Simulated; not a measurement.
# HfO₂: does the functional matter for S of holes?

HfO₂ (space group Fm3̄m, No. 225); a = 5.044 Å. The same cell, computed in the unnamed code with PBEsol and r²SCAN; rigid bands, constant relaxation time.

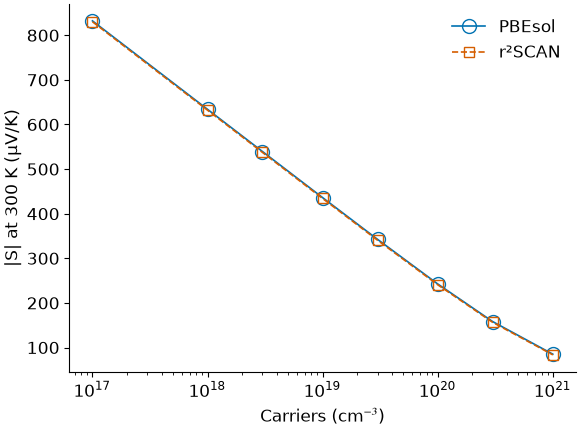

| functional | gap (eV) | |S| at 10²⁰ cm⁻³ (µV/K) |
| --- | --- | --- |
| PBEsol | 3.69 | 242 |
| r²SCAN | 4.32 | 241 |

The gap ranges from 3.69 to 4.32 eV, but |S| of holes at 10²⁰ cm⁻³ differs by only 2 µV/K: with one kind of carrier S depends on the shape of its own band edge, not on the gap. The bands have no spin–orbit coupling, which in a crystal with Hf shifts and splits the band edges somewhat. Pure HfO₂ takes this form only at high temperature.

Wall times in the study that this comes from, which may hold more runs than are used here (unnamed code, HfO2, 3 atoms, k-mesh 6×6×6, cutoff 600 eV), all on 4 threads of Arm Neoverse V2, shared host:

| run | level | dense mesh | runs | wall time |
| --- | --- | --- | --- | --- |
| SCF | PBEsol | – | 1 | 0.63 s |
| cell relaxation | PBEsol | – | 3 | 1.4 to 1.8 s each |
| SCF, dense-mesh levels and bands, from a saved state | PBEsol | 18×18×18 | 1 | 2.8 s |
| SCF and states at listed k-points, from a saved state | PBEsol | – | 3 | 0.78 to 2.6 s each |
| SCF | r2SCAN | – | 1 | 1.1 s |
| SCF, dense-mesh levels and bands, from a saved state | r2SCAN | 18×18×18 | 1 | 3.9 s |
| SCF and states at listed k-points, from a saved state | r2SCAN | – | 3 | 1.1 to 3.6 s each |

Each time is that of one step. Some steps read the files of earlier runs, which need not all be listed here.
